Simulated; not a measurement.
Geometry relaxation of B₃CN₃O (part 1 of 3)

System: B₃CN₃O (slab, 8 atoms in the cell).
Method: DFT PBE+D3(BJ), scalar-relativistic, plane waves, PAW, no spin polarisation.

The structure derives from a Materials Project entry. The input holds or restrains some coordinates. Forces given for the steps count only the free coordinates. It belongs to a series of runs on one base structure; here: CO put at a top N site.

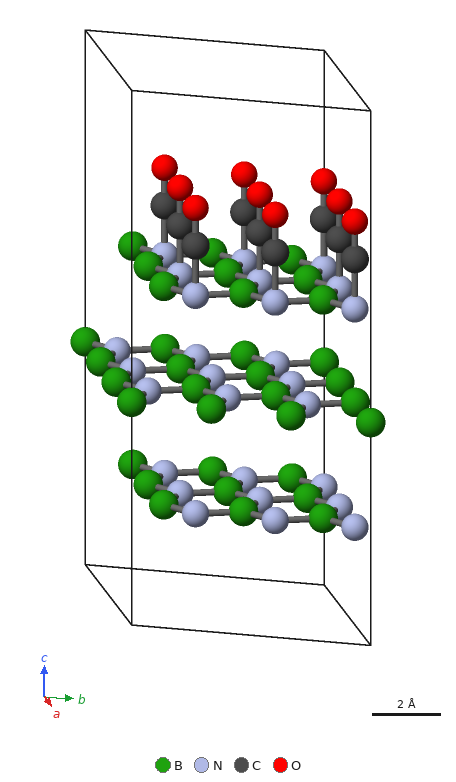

*The input geometry (ball-and-stick view of the 3 × 3 repeat of the cell, with the vacuum cut short, seen slightly off an axis). An atom can appear more than once, as a periodic image.*

Near neighbours in the periodic cell (some may lie outside the picture): B has 3 N at 1.45 Å; N has 3 B at 1.45 Å; N has 3 B at 1.45 Å and 1 C at 1.52 Å; C has 1 N at 1.52 Å and 1 O at 1.15 Å; O has 1 C at 1.15 Å.

Key numbers:

| quantity | value |
| --- | --- |
| outcome | converged under the restraints of the input |
| electrons treated | 34 |
| free energy | −2443.6400 eV |
| work function, top face | 5.61 eV |
| work function, bottom face | 5.69 eV |
| Fermi energy | −0.309 eV |
| gap on the k-point mesh | 0.10 eV |
| final volume | 145.92 Å³ |
| work function (upper face) | 5.61 eV |
| largest force (length of the vector) at the end, held atoms and coordinates included | 0.020 eV/Å |
| hardware | 1 thread of Intel Xeon (Granite Rapids), 32 GiB of memory available, shared host |
| wall time | 4.4 min |
| peak memory | 0.47 GiB |

Remarks:

Notes on the run: the exchange-correlation potential is rough where the density is thin.

The input:
```yaml
crystal:
  lattice:
    - [2.5051851807, 0.0, 0.0]
    - [1.2500915888, 2.1709960408, 0.0]
    - [0.0, 0.0, 26.8289643789]
  atoms:
    - { symbol: B, position: [0.4998931263, 0.4998931263, 0.3168217707] }
    - { symbol: "N", position: [0.8334068837, 0.8334068837, 0.3168217707] }
    - { symbol: B, position: [0.9998931263, 0.9998931263, 0.4412947896] }
    - { symbol: "N", position: [0.3334068837, 0.3334068837, 0.4412947896] }
    - { symbol: B, position: [0.4998931263, 0.4998931263, 0.5657678084] }
    - { symbol: "N", position: [0.8334068837, 0.8334068837, 0.5657678084] }
    - { symbol: C, position: [0.8334068837, 0.8334068837, 0.6224229957] }
    - { symbol: O, position: [0.8334068837, 0.8334068837, 0.6652871176] }
basis:
  ecutwfc: 420
kpoints:
  mp_grid: { grid: [12, 12, 1] }
hamiltonian:
  xc: pbe
  dispersion: d3bj
scf:
  occupations: { method: gaussian, width: 0.05 }
output:
  forces: true
  eigenvalues: true
  write_density: true
  write_potential: true
  elf: true
  volumetric_format: npy
relax:
  adjacent_minimum: "off"
  f_tol: 0.03
  max_steps: 70
  constraints: [{ sites: [0, 1] }]
efield:
  axis: 3
  dipole_correction: true
  ramp_width: 0.04
```

Launch command:
```bash
dft run input.yaml --threads 1 --pin off --max-ram 2560MiB --backend cpu --events-out ev --progress --plain --runs-dir out
```

The program's output:
```
Engine: dft, x86_64-unknown-linux-gnu
Pseudopotentials: kind: paw
Pseudopotential: B, paw, valence charge 3, recommended cutoff 420 eV (normal), B.paw
Pseudopotential: N, paw, valence charge 5, recommended cutoff 420 eV (normal), N.paw
Pseudopotential: C, paw, valence charge 4, recommended cutoff 420 eV (normal), C.paw
Pseudopotential: O, paw, valence charge 6, recommended cutoff 420 eV (normal), O.paw
Functional definition: PBE
  parameter kappa = 0.804
  parameter beta = 0.06672455060314922
  exchange = pbe_x(kappa = kappa, mu = beta*pi^2/3)
  correlation = pbe_c(beta = beta)
Crystal: 8 atoms, lattice volume = 145.916 Å³
Basis set: ecut = 420 eV, 2851 PW (Γ), exchange–correlation on 36×36×360 points (8 copies of the dense FFT grid, shifted against one another)
Bands: 25, of which v1, the nominal top of the filled ones, is band 17 counted from 1 (16 counted from 0)
Symmetry: 2 space group operations
Space group: Cm (ITA 8), of the structure as read, at distance tolerance 5.3e-5 Å
k-points: 43 of 144 (time reversal used)
Non-local potential: B, projectors of the file, l = 0: 2, l = 1: 2, l = 2: 1
Non-local potential: N, projectors of the file, l = 0: 2, l = 1: 2, l = 2: 1
Non-local potential: C, projectors of the file, l = 0: 2, l = 1: 2, l = 2: 1
Non-local potential: O, projectors of the file, l = 0: 2, l = 1: 2, l = 2: 1
PAW form: soft (Blöchl's): semilocal exchange-correlation on the pseudo side does not see the compensation charge
PAW one-centre angular grid: B, 110 points (default); XC on 64 Gauss nodes
PAW one-centre angular grid: N, 110 points (default); XC on 64 Gauss nodes
PAW one-centre angular grid: C, 110 points (default); XC on 64 Gauss nodes
PAW one-centre angular grid: O, 110 points (default); XC on 64 Gauss nodes
Initial density: superposition of atomic densities (neutral atoms: chi_scale 0, normalization atom), corrected by the library's trained network
Initial wavefunctions: pseudopotential atomic-orbital guess
Functional: x = pbe(κ = 0.804, μ = 0.2195149727645171), c = pbe(β = 0.06672455060314922)
SCF iter   1: F=—  HF=-2439.506135 eV  |F-HF|=—  |Δ(HF+E_count)|=         —  Δρ=8.55e-3  dr2=4.83e-1  ethr=1.77e-3  p=-0.014 e·Å  D=-1.73e-2 V/Å  ΔV_dip=0.46 eV  dr2_dipole=1.53e-1  V_vac-E_F(+/−)=5.27/4.80 eV  ⟨swp⟩=8.4  Hψ=6606  notcnv=0  defer=25
efield: sawtooth ramp at fractional position 0.9711 (placed from the atoms, in the widest stretch of the axis that holds none; the zero of the levels goes with the place), width 0.0400; the density the first Hamiltonian is built on has a dipole p = -0.014 e·Å; the dipole correction subtracts the counter field D = -1.73e-2 V/Å, which shifts the + side's vacuum level by +0.46 eV against the − side's; the planar-averaged density in the ramp window peaks in size at 3.9e-5 e/Å³
preconditioner: auto → LDOS  [insulator: Δε(μ)=0.447 eV  Ē_g=15.300 eV  σ=0.050 eV  W_gap=0.83  n_scr=18 (ndim 8)  ℏωp=17.9 eV  f_vac=0.540  D(μ)=1.36/eV (n_scr^D=10)  ε∞_Penn≈2.4  β→1.0]
SCF iter   2: F=—  HF=-2439.410112 eV  |F-HF|=—  |Δ(HF+E_count)|=   9.60e-2  Δρ=3.98e-3  dr2=6.87e-2  ethr=1.42e-3  p=-0.099 e·Å  D=-1.23e-1 V/Å  ΔV_dip=3.30 eV  dr2_dipole=8.05e-3  V_vac-E_F(+/−)=6.30/3.00 eV  ⟨swp⟩=2.3  Hψ=1692  notcnv=0  defer=101
SCF iter   3: F=—  HF=-2439.405897 eV  |F-HF|=—  |Δ(HF+E_count)|=   4.21e-3  Δρ=3.95e-3  dr2=2.92e-2  ethr=2.02e-4  p=-0.100 e·Å  D=-1.24e-1 V/Å  ΔV_dip=3.32 eV  dr2_dipole=4.83e-3  V_vac-E_F(+/−)=6.31/3.00 eV  ⟨swp⟩=2.9  Hψ=2234  notcnv=0  defer=105
SCF iter   4: F=—  HF=-2439.398939 eV  |F-HF|=—  |Δ(HF+E_count)|=   6.96e-3  Δρ=1.46e-3  dr2=4.42e-3  ethr=8.59e-5  p=-0.122 e·Å  D=-1.52e-1 V/Å  ΔV_dip=4.08 eV  dr2_dipole=2.10e-4  V_vac-E_F(+/−)=6.37/2.30 eV  ⟨swp⟩=2.8  Hψ=1929  notcnv=0  defer=106
SCF iter   5: F=—  HF=-2439.397915 eV  |F-HF|=—  |Δ(HF+E_count)|=   1.02e-3  Δρ=3.44e-4  dr2=1.75e-4  ethr=1.30e-5  p=-0.116 e·Å  D=-1.44e-1 V/Å  ΔV_dip=3.86 eV  dr2_dipole=2.42e-6  V_vac-E_F(+/−)=6.37/2.51 eV  ⟨swp⟩=2.2  Hψ=1988  notcnv=0  defer=103
SCF iter   6: F=-2439.397936 eV  HF=-2439.397931 eV  |F-HF|=4.84e-6  |Δ(HF+E_count)|=   1.61e-5  Δρ=9.77e-5  dr2=1.84e-5  ethr=6.62e-8  p=-0.116 e·Å  D=-1.44e-1 V/Å  ΔV_dip=3.87 eV  dr2_dipole=1.78e-6  V_vac-E_F(+/−)=6.36/2.49 eV  ⟨swp⟩=23.2  Hψ=14107  notcnv=0
WARN: dispersion: an atom stands within reach of a switch of its C6 between two reference coordination numbers of its element: through that C6 alone, e_disp changes by 0.025 eV or more while the distances to its neighbours run over a stretch of 0.05 Å that contains this geometry (sites counted from 0 in the run's list of atoms or, in a supercell that it derives, in that cell's: here a list of 8) — site 6 (C): coordination number 3.389 (about 3.06 to 3.72 with every neighbour 0.05 Å farther or nearer), switch near 3.492 between the references 2.999 (weight 0.69) and 3.984 (weight 0.31), e_disp changing by some 0.03 eV. This is how the published method behaves, and the energy and the forces stay consistent. Where you compare this geometry's total energy with another's, compare their components.e_disp too, and, where the geometries are yours to choose, keep both on one side of the switch, which a site's coordination number tells: a relaxation that ends in reach of it can search the other side under relax.adjacent_minimum: search, except where no move that the cell, the constraints and the symmetry allow carries the atom there
SCF 1 converged in 6 iterations: F = -2439.397936 eV  dr2 = 1.84e-5
  greatest PAW one-centre occupation: 0.896 electrons in one spin orbital (limit 2), on the O atom at site 7 (counted from 0), in its partial waves of l = 0
relax step   1: F+E_penalty+E_count = -2439.39793556 eV  Δ(F+E_penalty+E_count) = +0.000e0 eV  max|allowed force component| = 3.516e0 eV/Å  Δτ_max = 0.0000 Å  (6 SCF iters, dr2 threshold 2.25e-5 eV, accepted)
Initial density: handed on by an earlier stage of this run
Initial wavefunctions: those handed on with the density
iter 1 solved again at ethr=2.16e-3 eV; its pass at ethr=3.10e-3 eV (dr2=7.35e-1 eV) is discarded
SCF iter   1: F=—  HF=-2439.832232 eV  |F-HF|=—  |Δ(HF+E_count)|=         —  Δρ=2.51e-2  dr2=7.52e-1  ethr=2.16e-3  p=-0.116 e·Å  D=-1.44e-1 V/Å  ΔV_dip=3.87 eV  dr2_dipole=2.98e-4  V_vac-E_F(+/−)=6.41/2.54 eV  ⟨swp⟩=1.1  Hψ=5636  notcnv=0  defer=56
efield: sawtooth ramp at fractional position 0.9711 (handed on by an earlier solve), width 0.0400; the density the first Hamiltonian is built on has a dipole p = -0.116 e·Å; the dipole correction subtracts the counter field D = -1.44e-1 V/Å, which shifts the + side's vacuum level by +3.87 eV against the − side's; the planar-averaged density in the ramp window peaks in size at 1.7e-6 e/Å³
preconditioner: auto → Resta (q_TF=auto, 2.140 Å⁻¹)  ε∞=2.4  [insulator: Δε(μ)=0.250 eV  Ē_g=15.173 eV  σ=0.050 eV  W_gap=1.00  n_scr=18 (ndim 8)  ℏωp=17.9 eV  f_vac=0.531  D(μ)=0.00/eV (n_scr^D=0)  ε∞_Penn≈2.4  vacuum switching on, ρ_ref=1.7e-2 e/Å³]
SCF iter   2: F=—  HF=-2439.697081 eV  |F-HF|=—  |Δ(HF+E_count)|=   1.35e-1  Δρ=1.60e-2  dr2=5.61e-1  ethr=2.16e-3  p=-0.122 e·Å  D=-1.51e-1 V/Å  ΔV_dip=4.05 eV  dr2_dipole=5.65e-2  V_vac-E_F(+/−)=6.98/2.93 eV  ⟨swp⟩=2.8  Hψ=1751  notcnv=0  defer=56
SCF iter   3: F=—  HF=-2439.738510 eV  |F-HF|=—  |Δ(HF+E_count)|=   4.14e-2  Δρ=1.50e-2  dr2=8.96e-1  ethr=1.65e-3  p=-0.073 e·Å  D=-9.07e-2 V/Å  ΔV_dip=2.43 eV  dr2_dipole=1.46e-1  V_vac-E_F(+/−)=6.26/3.83 eV  ⟨swp⟩=2.8  Hψ=2365  notcnv=0  defer=101
SCF iter   4: F=—  HF=-2439.647089 eV  |F-HF|=—  |Δ(HF+E_count)|=   9.14e-2  Δρ=3.39e-3  dr2=1.04e-2  ethr=1.65e-3  p=-0.108 e·Å  D=-1.34e-1 V/Å  ΔV_dip=3.59 eV  dr2_dipole=1.10e-3  V_vac-E_F(+/−)=6.65/3.06 eV  ⟨swp⟩=2.0  Hψ=1673  notcnv=0  defer=90
SCF iter   5: F=—  HF=-2439.646812 eV  |F-HF|=—  |Δ(HF+E_count)|=   2.77e-4  Δρ=1.45e-3  dr2=3.18e-3  ethr=3.06e-5  p=-0.115 e·Å  D=-1.43e-1 V/Å  ΔV_dip=3.84 eV  dr2_dipole=1.28e-7  V_vac-E_F(+/−)=6.66/2.83 eV  ⟨swp⟩=2.1  Hψ=2066  notcnv=0  defer=100
SCF iter   6: F=—  HF=-2439.646630 eV  |F-HF|=—  |Δ(HF+E_count)|=   1.82e-4  Δρ=3.44e-4  dr2=4.24e-4  ethr=9.35e-6  p=-0.119 e·Å  D=-1.48e-1 V/Å  ΔV_dip=3.97 eV  dr2_dipole=6.60e-5  V_vac-E_F(+/−)=6.64/2.67 eV  ⟨swp⟩=2.3  Hψ=1345  notcnv=0  defer=100
SCF iter   7: F=—  HF=-2439.646632 eV  |F-HF|=—  |Δ(HF+E_count)|=   1.85e-6  Δρ=1.38e-4  dr2=4.96e-5  ethr=2.94e-7  p=-0.118 e·Å  D=-1.47e-1 V/Å  ΔV_dip=3.93 eV  dr2_dipole=7.32e-6  V_vac-E_F(+/−)=6.63/2.69 eV  ⟨swp⟩=22.3  Hψ=12729  notcnv=0
SCF iter   8: F=-2439.646625 eV  HF=-2439.646633 eV  |F-HF|=7.68e-6  |Δ(HF+E_count)|=   1.15e-6  Δρ=5.83e-5  dr2=9.76e-6  ethr=1.46e-7  p=-0.118 e·Å  D=-1.47e-1 V/Å  ΔV_dip=3.94 eV  dr2_dipole=1.14e-6  V_vac-E_F(+/−)=6.63/2.69 eV  ⟨swp⟩=15.2  Hψ=10326  notcnv=0
SCF 2 converged in 8 iterations: F = -2439.646625 eV  dr2 = 9.76e-6
  greatest PAW one-centre occupation: 0.893 electrons in one spin orbital (limit 2), on the O atom at site 7 (counted from 0), in its partial waves of l = 0
relax step   2: F+E_penalty+E_count = -2439.64662506 eV  Δ(F+E_penalty+E_count) = -2.487e-1 eV  max|allowed force component| = 2.838e0 eV/Å  Δτ_max = 0.1708 Å  (8 SCF iters, dr2 threshold 1.00e-4 eV, accepted)
[... from here on the SCF iterations and repeated set-up lines of each step are left out, up to the last step ...]
SCF 3 converged in 8 iterations: F = -2440.660270 eV  dr2 = 2.47e-6
relax step   3: F+E_penalty+E_count = -2440.66027046 eV  Δ(F+E_penalty+E_count) = -1.014e0 eV  max|allowed force component| = 7.120e0 eV/Å  Δτ_max = 0.1965 Å  (8 SCF iters, dr2 threshold 1.00e-4 eV, accepted)
SCF 4 converged in 9 iterations: F = -2442.272369 eV  dr2 = 1.88e-5
relax step   4: F+E_penalty+E_count = -2442.27236862 eV  Δ(F+E_penalty+E_count) = -1.612e0 eV  max|allowed force component| = 6.948e0 eV/Å  Δτ_max = 0.1948 Å  (9 SCF iters, dr2 threshold 1.00e-4 eV, accepted)
SCF 5 converged in 8 iterations: F = -2443.191606 eV  dr2 = 7.80e-5
relax step   5: F+E_penalty+E_count = -2443.19160627 eV  Δ(F+E_penalty+E_count) = -9.192e-1 eV  max|allowed force component| = 1.814e0 eV/Å  Δτ_max = 0.1948 Å  (8 SCF iters, dr2 threshold 1.00e-4 eV, accepted)
SCF 6 converged in 7 iterations: F = -2443.414722 eV  dr2 = 5.59e-5
relax step   6: F+E_penalty+E_count = -2443.41472209 eV  Δ(F+E_penalty+E_count) = -2.231e-1 eV  max|allowed force component| = 2.240e0 eV/Å  Δτ_max = 0.1949 Å  (7 SCF iters, dr2 threshold 1.00e-4 eV, accepted)
SCF 7 converged in 9 iterations: F = -2443.525736 eV  dr2 = 3.90e-5
relax step   7: F+E_penalty+E_count = -2443.52573577 eV  Δ(F+E_penalty+E_count) = -1.110e-1 eV  max|allowed force component| = 1.185e0 eV/Å  Δτ_max = 0.1493 Å  (9 SCF iters, dr2 threshold 1.00e-4 eV, accepted)
SCF 8 converged in 6 iterations: F = -2443.570460 eV  dr2 = 5.06e-5
relax step   8: F+E_penalty+E_count = -2443.57045964 eV  Δ(F+E_penalty+E_count) = -4.472e-2 eV  max|allowed force component| = 4.736e-1 eV/Å  Δτ_max = 0.1915 Å  (6 SCF iters, dr2 threshold 1.00e-4 eV, accepted)
SCF 9 converged in 6 iterations: F = -2443.594179 eV  dr2 = 9.89e-6
relax step   9: F+E_penalty+E_count = -2443.59417948 eV  Δ(F+E_penalty+E_count) = -2.372e-2 eV  max|allowed force component| = 1.004e-1 eV/Å  Δτ_max = 0.2000 Å  (6 SCF iters, dr2 threshold 3.58e-5 eV, accepted)
SCF 10 converged in 10 iterations: F = -2443.608476 eV  dr2 = 1.60e-9
relax step  10: F+E_penalty+E_count = -2443.60847635 eV  Δ(F+E_penalty+E_count) = -1.430e-2 eV  max|allowed force component| = 1.727e-1 eV/Å  Δτ_max = 0.1978 Å  (10 SCF iters, accepted)
SCF 11 converged in 10 iterations: F = -2443.617764 eV  dr2 = 4.32e-10
relax step  11: F+E_penalty+E_count = -2443.61776449 eV  Δ(F+E_penalty+E_count) = -9.288e-3 eV  max|allowed force component| = 1.802e-1 eV/Å  Δτ_max = 0.1901 Å  (10 SCF iters, dr2 threshold 1.86e-6 eV, accepted)
SCF 12 converged in 6 iterations: F = -2443.622975 eV  dr2 = 3.05e-5
relax step  12: F+E_penalty+E_count = -2443.62297541 eV  Δ(F+E_penalty+E_count) = -5.211e-3 eV  max|allowed force component| = 1.263e-1 eV/Å  Δτ_max = 0.1901 Å  (6 SCF iters, dr2 threshold 3.25e-5 eV, accepted)
SCF 13 converged in 9 iterations: F = -2443.625326 eV  dr2 = 3.32e-8
relax step  13: F+E_penalty+E_count = -2443.62532564 eV  Δ(F+E_penalty+E_count) = -2.350e-3 eV  max|allowed force component| = 6.283e-2 eV/Å  Δτ_max = 0.1111 Å  (9 SCF iters, dr2 threshold 7.84e-6 eV, accepted)
SCF 14 converged in 9 iterations: F = -2443.628656 eV  dr2 = 2.22e-7
relax step  14: F+E_penalty+E_count = -2443.62865627 eV  Δ(F+E_penalty+E_count) = -3.331e-3 eV  max|allowed force component| = 1.322e-1 eV/Å  Δτ_max = 0.1886 Å  (9 SCF iters, dr2 threshold 9.77e-7 eV, accepted)
SCF 15 converged in 10 iterations: F = -2443.632003 eV  dr2 = 9.63e-9
relax step  15: F+E_penalty+E_count = -2443.63200330 eV  Δ(F+E_penalty+E_count) = -3.347e-3 eV  max|allowed force component| = 8.085e-2 eV/Å  Δτ_max = 0.1312 Å  (10 SCF iters, dr2 threshold 4.33e-6 eV, accepted)
SCF 16 converged in 9 iterations: F = -2443.636292 eV  dr2 = 6.67e-8
```
